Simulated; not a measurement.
# Cost against accuracy in the optics of MoS2 (model structure)

How far do the settings move the optical read-outs of MoS2 (model structure)? The cell was made here by substitution or stacking, whether or not such a phase is known.

Method: DFT, PBE, plane-wave PAW, default files, scalar-relativistic, independent-particle optical response without local fields.

## Step 1: Set-up

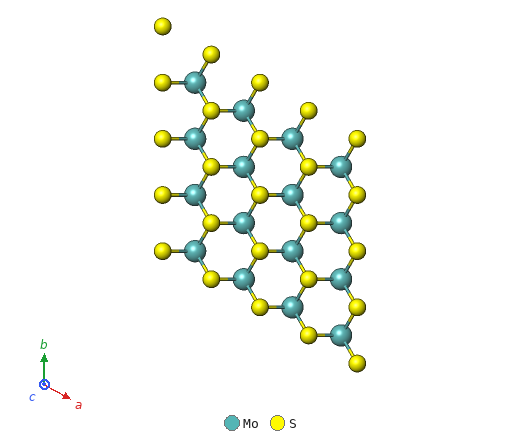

Start, viewed from above; molybdenum teal, sulfur yellow. 4×4×1 cells are drawn. Bonds to atoms that aren't drawn are left out. Some periodic images of atoms are drawn too.

The cell holds 3 atoms: 1 Mo and 2 S. Cell: a = 3.122 Å, b = 3.122 Å, c = 29.917 Å, α = 90.0°, β = 90.0°, γ = 120.0°. All W replaced by Mo in a single layer of WS2. Vacuum lies along c. The height across the vacuum is the one that the program set for its solve, not the one typed.

## Step 2: Relaxation

Spectra hang on bond lengths, so the cell is first brought to its minimum.

This step: DFT, PBE, plane-wave PAW, default files, scalar-relativistic, relaxation.

input.yaml

```yaml
crystal:
  lattice:
    - [3.12189991, 0.0, 0.0]
    - [-1.56094996, 2.70364463, 0.0]
    - [0.0, 0.0, 19.11892362]
  atoms:
    - { symbol: Mo, position: [0.66666667, 0.33333333, 0.5] }
    - { symbol: S, position: [0.0, 0.0, 0.5799877] }
    - { symbol: S, position: [0.0, 0.0, 0.4200123] }
  periodic: [true, true, false]
kpoints:
  mp_grid: { grid: [10, 10, 1] }
scf:
  occupations: { method: fermi_dirac, width: 0.05 }
hamiltonian:
  xc: pbe
  pseudopotentials: { kind: paw }
output:
  forces: true
  stress: true
relax:
  f_tol: 0.02
  max_steps: 50
  cell: {}
```

Command:

```
$ dft run input.yaml --threads 4 --pin off --max-ram 8192MiB --backend cpu --events-out ev --progress --plain --runs-dir out
```

Numbers of over 12 decimals in the logs are rounded to 6 here.

Output:

```text
[...]
cell:  # Å, volume = 262.7976 Å³
    - [3.184825, 2.944936330195944e-9, 0]
    - [-1.592412, 2.758139, 0]
    - [0, 0, 29.917115]
  atoms:
    - { symbol: Mo, position: [0.666667, 0.333333, 0.319532] }
    - { symbol: S, position: [2.4671622746470687e-17, 3.70074342231036e-17, 0.371767] }
    - { symbol: S, position: [2.4671622746470687e-17, 3.70074342231036e-17, 0.267296] }
[key lines of the parts left out:]
SCF converged after 6 iterations
Free energy (F): -6762.816054 eV
Fermi energy:    -5.065532 eV
P = ½ c Tr σ = -0.0117 N/m
```

It took 6.2 s on 4 threads of AMD EPYC 7R43, shared host; peak memory 0.56 GiB.

With the open boundary the program solves in a cell lengthened to 29.9 Å along the normal; volumes below are of that cell.

Relaxation path:

| step | energy less that of the first step (eV) | largest force component (eV/Å) | volume (Å³) |
| --- | --- | --- | --- |
| 1 | 0.0000 | 1.1116 | 252.52 |
| 2 | -0.0946 | 0.1170 | 261.86 |
| 3 | -0.0952 | 0.0474 | 263.78 |
| 4 | -0.0956 | 0.0020 | 262.80 |
| 5* | -0.0959 | 0.0021 | 262.80 |

Relaxation steps marked * repeat the geometry before them on a plane-wave basis chosen anew for their cell, so energy and pressure can jump there.

The run keeps the 12 symmetry operations that it works with, so distortions that break them were not tested.

| cell as run | before | after | change |
| --- | --- | --- | --- |
| a (Å) | 3.122 | 3.185 | +2.0 % |
| b (Å) | 3.122 | 3.185 | +2.0 % |

The atoms that moved most (Å, along periodic axes as changes of fractional coordinates times the final cell, across vacuum about the mean position):

| atom | dx | dy | dz | length |
| --- | --- | --- | --- | --- |
| S3 | 0.000 | 0.000 | -0.033 | 0.033 |
| S2 | 0.000 | 0.000 | 0.033 | 0.033 |

Final coordinates:

```cif
data_structure
_symmetry_space_group_name_H-M 'P 1'
_symmetry_Int_Tables_number 1
_cell_length_a 3.1848
_cell_length_b 3.1848
_cell_length_c 29.9171
_cell_angle_alpha 90.000
_cell_angle_beta 90.000
_cell_angle_gamma 120.000
_cell_volume 262.80
loop_
_atom_site_label
_atom_site_type_symbol
_atom_site_fract_x
_atom_site_fract_y
_atom_site_fract_z
_atom_site_occupancy
Mo1 Mo 0.66667 0.33333 0.31953 1
S2 S 0.00000 0.00000 0.37177 1
S3 S 0.00000 0.00000 0.26730 1
```

The relaxation ends with a largest force component of 0.0021 eV/Å.

## Step 3: Spectrum

With the density converged, the vertical transitions are summed over the zone.

This step: DFT, PBE, plane-wave PAW, default files, scalar-relativistic, independent-particle optical response without local fields.

input.yaml

```yaml
crystal:
  lattice:
    - [3.1848245379, 2.9e-09, 0.0]
    - [-1.5924122715, 2.758138955, 0.0]
    - [0.0, 0.0, 18.13]
  atoms:
    - { symbol: Mo, position: [0.6666666667, 0.3333333333, 0.5] }
    - { symbol: S, position: [0.0, 0.0, 0.5861963041] }
    - { symbol: S, position: [0.0, 0.0, 0.4138036959] }
kpoints:
  mp_grid: { grid: [10, 10, 1] }
scf:
  occupations: { method: fixed }
hamiltonian:
  xc: pbe
  pseudopotentials: { kind: paw }
output:
  optics:
    e_range: [0, 15]
    de: 0.05
    sigma: 0.1
    nscf_kmesh: { grid: [18, 18, 1] }
    bands: { spectra_wanted_up_to: 15 }
```

Output:

```text
[...]
Crystal: 3 atoms, lattice volume = 159.257 Å³
Basis set: ecut = 420 eV, 3121 PW (Γ)
Bands: 17, of which v1, the nominal top of the filled ones, is band 13 counted from 1 (12 counted from 0)
[...]
k-points: 14 of 100 (time reversal used)
[...]
SCF 1 converged in 9 iterations: F = -6762.816222 eV  dr2 = 3.49e-12
[...]
SCF converged after 9 iterations
Free energy (F): -6762.816222 eV
[...]
Fermi energy:    -0.497308 eV
[...]
(head of the table of spectra)
# eps_inf(xx yy zz) = 6.084404 6.084404 3.510332
# eps_inf_bands = all
# eps_inf_summed_bands(xx yy zz) = 6.064137 6.064137 3.491550
# eps_inf_completed(xx yy zz) = 6.084404 6.084404 3.510332
# k_sum = mesh_cells
# eps2_relative_error = 0.0008
# eps_inf_relative_error = 0.0037
# f_sum_n_eff(xx yy zz) = 19.732141 19.732141 19.913130 of n_electrons = 26.000000
# f_sum_n_eff_momentum_only(xx yy zz) = 21.348690 21.348690 21.474297
# n_bands = 48
# n_bands_set_by = photon_energy
# valid_up_to_ev = 19.410224
# evaluated_top_ev = 86.300000
# all_electron_strengths = true
# band_completion = completed
# lanczos_steps = 9
# wanted_up_to_ev = 15.000000
# change_inside_cells = 0.0004 (estimated)
```

Wall time 18 s (4 threads); peak memory 0.99 GiB.

This step gave:

| Quantity | Value |
| --- | --- |
| static polarisability along x | 7.335 Å |
| onset (0.5 % absorbance, or the direct gap if higher) | 1.675 eV |
| strongest absorbance peak | 2.850 eV |
| peak absorbance | 29.41 % |
| least direct gap on the mesh | 1.675 eV |
| bands summed | 48 |
| spectra valid up to | 19.41 eV |
| program's estimate of the k-sum error in Im epsilon | 0.08 % |
| electrons in the f-sum | 19.73 |

The absorbance of the free sheet, E ∥ x or y has structure finer than the step of the table below, so its rows give means over 1 eV, whole bins alone (the curve runs from 0 to 15 eV). Peaks (eV: height): 2.9: 29.4, 4.3: 18.8, 6.2: 16.3, 7.7: 9.85, 10.8: 18.6, 12.2: 14.5.

Absorbance of the free sheet, E ∥ x or y against photon energy; means over each step:

| photon energy (eV) | absorbance of the free sheet, E ∥ x or y (%) |
| --- | --- |
| 1 | 8.8e-4 |
| 2 | 4.26 |
| 3 | 18.2 |
| 4 | 16.1 |
| 5 | 14.6 |
| 6 | 14.0 |
| 7 | 8.87 |
| 8 | 5.69 |
| 9 | 7.55 |
| 10 | 12.4 |
| 11 | 15.7 |
| 12 | 12.2 |
| 13 | 10.2 |
| 14 | 8.88 |

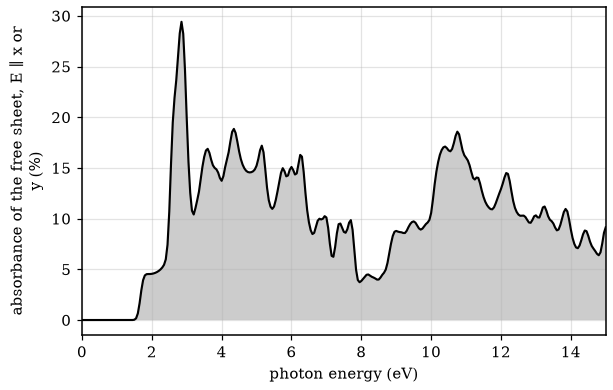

Absorbance of the free sheet, E ∥ x or y against photon energy.

## Step 4: Line width, 0.03 eV

Only the lines' width or shape changes, not the transitions.

Changes to input.yaml since step 3:

```diff
@@ -20,3 +20,3 @@
     de: 0.05
-    sigma: 0.1
+    sigma: 0.03
     nscf_kmesh: { grid: [18, 18, 1] }
```

Output:

```text
[...]
Crystal: 3 atoms, lattice volume = 159.257 Å³
Basis set: ecut = 420 eV, 3121 PW (Γ)
Bands: 17, of which v1, the nominal top of the filled ones, is band 13 counted from 1 (12 counted from 0)
[...]
k-points: 14 of 100 (time reversal used)
[...]
SCF 1 converged in 9 iterations: F = -6762.816222 eV  dr2 = 3.49e-12
[...]
SCF converged after 9 iterations
Free energy (F): -6762.816222 eV
[...]
Fermi energy:    -0.497308 eV
[...]
(head of the table of spectra)
# eps_inf(xx yy zz) = 6.082110 6.082110 3.509987
# eps_inf_bands = all
# eps_inf_summed_bands(xx yy zz) = 6.061209 6.061209 3.490662
# eps_inf_completed(xx yy zz) = 6.082110 6.082110 3.509987
# k_sum = mesh_cells
# eps2_relative_error = 0.0006
# eps_inf_relative_error = 0.0037
# f_sum_n_eff(xx yy zz) = 19.680576 19.680576 19.868385 of n_electrons = 26.000000
# f_sum_n_eff_momentum_only(xx yy zz) = 21.295108 21.295108 21.430294
# n_bands = 47
# n_bands_set_by = photon_energy
# valid_up_to_ev = 19.456820
# evaluated_top_ev = 85.850000
# all_electron_strengths = true
# band_completion = completed
# lanczos_steps = 9
# wanted_up_to_ev = 15.000000
# change_inside_cells = 0.0004 (estimated)
```

It took 20 s on 4 threads; peak memory 0.98 GiB.

Numbers from this step:

| Quantity | Value |
| --- | --- |
| static polarisability along x | 7.332 Å |
| strongest absorbance peak | 2.874 eV |
| peak absorbance | 32.38 % |
| bands summed | 47 |
| spectra valid up to | 19.46 eV |
| program's estimate of the k-sum error in Im epsilon | 0.06 % |
| electrons in the f-sum | 19.68 |

The absorbance of the free sheet has structure finer than the step of the table below, so its rows give means over 1 eV, whole bins alone (the curve runs from 0 to 15 eV). Peaks (eV: height): base run 2.9: 29.4, 4.3: 18.8, 6.2: 16.3, 7.7: 9.85, 10.8: 18.6, 12.2: 14.5; line width, 0.03 eV 2.6: 25.1, 2.9: 32.0, 3.6: 18.5, 4.3: 19.6, 5.2: 19.1, 6.2: 19.0, 10.8: 19.9.

The runs together. Absorbance of the free sheet against photon energy; means over each step:

| photon energy (eV) | base run (%) | line width, 0.03 eV (%) |
| --- | --- | --- |
| 1 | 8.8e-4 | 0 |
| 2 | 4.26 | 4.05 |
| 3 | 18.2 | 18.0 |
| 4 | 16.1 | 16.2 |
| 5 | 14.6 | 14.5 |
| 6 | 14.0 | 14.0 |
| 7 | 8.87 | 8.81 |
| 8 | 5.69 | 5.64 |
| 9 | 7.55 | 7.55 |
| 10 | 12.4 | 12.4 |
| 11 | 15.7 | 15.7 |
| 12 | 12.2 | 12.2 |
| 13 | 10.2 | 10.2 |
| 14 | 8.88 | 8.88 |

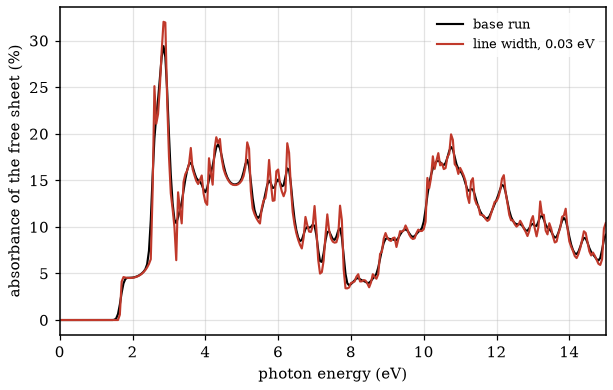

Absorbance of the free sheet, plotted against photon energy.

The static polarisability hardly moves (7.335 to 7.332 Å), the least direct gap stays at 1.67 eV, the onset stays at 1.67 eV and the strongest peak goes from 2.85 to 2.87 eV, at about the same cost.

## Step 5: Functional LDA

Another local or semilocal functional on the same cell shows how much of the result is the choice of functional.

This step: DFT, LDA, plane-wave PAW, default files, scalar-relativistic, independent-particle optical response without local fields.

Changes to input.yaml since step 4:

```diff
@@ -14,3 +14,3 @@
 hamiltonian:
-  xc: pbe
+  xc: lda
   pseudopotentials: { kind: paw }
@@ -20,3 +20,3 @@
     de: 0.05
-    sigma: 0.03
+    sigma: 0.1
     nscf_kmesh: { grid: [18, 18, 1] }
```

Output:

```text
[...]
Crystal: 3 atoms, lattice volume = 159.257 Å³
Basis set: ecut = 420 eV, 3121 PW (Γ)
Bands: 17, of which v1, the nominal top of the filled ones, is band 13 counted from 1 (12 counted from 0)
[...]
k-points: 14 of 100 (time reversal used)
[...]
SCF 1 converged in 10 iterations: F = -6584.718332 eV  dr2 = 5.37e-12
[...]
SCF converged after 10 iterations
Free energy (F): -6584.718332 eV
[...]
Fermi energy:    -0.735675 eV
[...]
(head of the table of spectra)
# eps_inf(xx yy zz) = 6.175180 6.175180 3.542045
# eps_inf_bands = all
# eps_inf_summed_bands(xx yy zz) = 6.154933 6.154933 3.523347
# eps_inf_completed(xx yy zz) = 6.175180 6.175180 3.542045
# k_sum = mesh_cells
# eps2_relative_error = 0.0008
# eps_inf_relative_error = 0.0037
# f_sum_n_eff(xx yy zz) = 19.722702 19.722702 19.903803 of n_electrons = 26.000000
# f_sum_n_eff_momentum_only(xx yy zz) = 21.459756 21.459756 21.588196
# n_bands = 48
# n_bands_set_by = photon_energy
# valid_up_to_ev = 19.510023
# evaluated_top_ev = 86.300000
# all_electron_strengths = true
# band_completion = completed
# lanczos_steps = 9
# wanted_up_to_ev = 15.000000
# change_inside_cells = 0.0003 (estimated)
```

Run time: 17 s. Hardware: 4 threads; peak memory 0.97 GiB.

Read-outs, printed or worked out from the files:

```
static polarisability along x                         : 7.466 Å
onset (0.5 % absorbance, or the direct gap if higher) : 1.673 eV
strongest absorbance peak                             : 2.827 eV
peak absorbance                                       : 28.36 %
least direct gap on the mesh                          : 1.673 eV
bands summed                                          : 48
spectra valid up to                                   : 19.51 eV
program's estimate of the k-sum error in Im epsilon   : 0.08 %
electrons in the f-sum                                : 19.72
```

The absorbance of the free sheet has structure finer than the step of the table below, so its rows give means over 0.5 eV, whole bins alone (the curve runs from 0 to 15 eV). Peaks (eV: height): base run 2.85: 29.4, 4.35: 18.8, 6.25: 16.3, 7.70: 9.85, 10.75: 18.6, 12.15: 14.5; functional LDA 2.85: 28.2, 3.50: 17.0, 4.30: 19.1, 6.25: 16.6, 7.65: 9.81, 10.75: 19.1.

The runs together. The absorbance of the free sheet by photon energy; means over each step:

| photon energy (eV) | base run (%) | functional LDA (%) |
| --- | --- | --- |
| 1.0 | 0 | 0 |
| 1.5 | 0.741 | 0.747 |
| 2.0 | 4.58 | 4.56 |
| 2.5 | 13.1 | 13.8 |
| 3.0 | 19.8 | 19.7 |
| 3.5 | 14.9 | 16.0 |
| 4.0 | 15.0 | 15.0 |
| 4.5 | 16.7 | 16.8 |
| 5.0 | 15.5 | 15.6 |
| 5.5 | 12.6 | 12.5 |
| 6.0 | 14.8 | 15.0 |
| 6.5 | 11.2 | 11.3 |
| 7.0 | 8.79 | 8.48 |
| 7.5 | 9.04 | 9.05 |
| 8.0 | 4.73 | 4.49 |
| 8.5 | 4.38 | 5.22 |
| 9.0 | 8.16 | 9.30 |
| 9.5 | 9.25 | 9.31 |
| 10.0 | 11.7 | 12.7 |
| 10.5 | 17.1 | 17.1 |
| 11.0 | 16.1 | 15.1 |
| 11.5 | 12.4 | 11.8 |
| 12.0 | 12.9 | 12.1 |
| 12.5 | 10.9 | 10.7 |
| 13.0 | 10.2 | 10.3 |
| 13.5 | 9.71 | 9.26 |
| 14.0 | 8.97 | 8.52 |
| 14.5 | 7.80 | 7.43 |

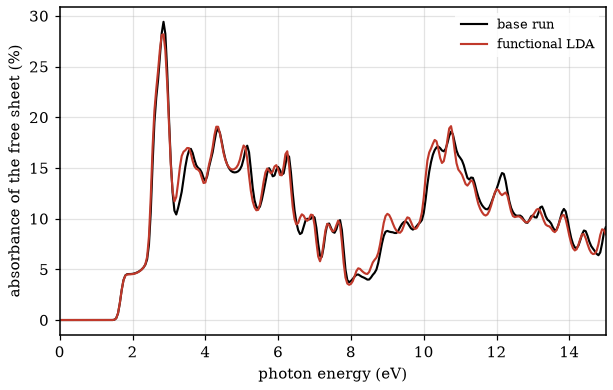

Absorbance of the free sheet, plotted against photon energy.

The static polarisability goes from 7.34 to 7.47 Å, the least direct gap stays at 1.67 eV, the onset stays at 1.67 eV and the strongest peak goes from 2.85 to 2.83 eV, at about the same cost.

## Step 6: Cost and result

Times are for 4 threads of AMD EPYC 7R43, shared host. Results by setting:

| no. | run | static polarisability along x (Å) | strongest absorbance peak (eV) | onset (0.5 % absorbance, or the direct gap if higher) (eV) | time | memory (GiB) |
| --- | --- | --- | --- | --- | --- | --- |
| 1 | spectrum | 7.335 | 2.850 | 1.675 | 18 s | 0.99 |
| 2 | line width, 0.03 eV | 7.332 | 2.874 | 1.675 | 20 s | 0.98 |
| 3 | functional LDA | 7.466 | 2.827 | 1.673 | 17 s | 0.97 |

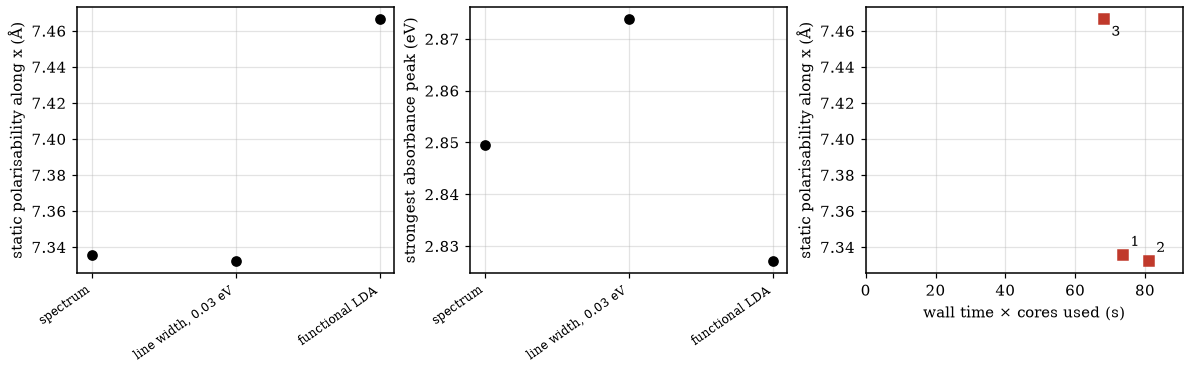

The series as plots; the last panel sets the first result against cost, with the runs numbered as in the table.

## Step 7: Outcome

| Property | Result |
| --- | --- |
| static polarisability along x | 7.34 Å |
| onset (0.5 % absorbance, or the direct gap if higher) | 1.67 eV |
| strongest absorbance peak | 2.85 eV |
| peak absorbance | 29.4 % |

In words: The static polarisability moves most in “functional LDA” (+2 %). It changes by under 1 % in “line width, 0.03 eV”. Lines 0.1 eV wide carry a tail of absorption under the direct gap, past the threshold already at 1.58 eV. Across the runs of step 6 the static polarisability along x runs from 7.332 Å (line width, 0.03 eV) to 7.466 Å (functional LDA). Excitons and phonon-assisted transitions are missing, and so are local fields; PBE gaps are as a rule too small, which pulls the onset down and the polarisability up. In the base run ε includes the program's bounded estimate of what the bands above those summed add. In the base run the cell is 18.1 Å high, and the in-plane polarisability is (ε − 1) times that height over 4π; a run in another cell uses its own height.

[Logs are printed without paths, hosts, clocks, repeated set-up lines and the standing remarks that a program may print on its own settings, such as how far it seeks lower states.]

[Hosts, paths, dates, database ids (printed as entryN), source tags and the programs' standing remarks are cut or masked in the printed files.]
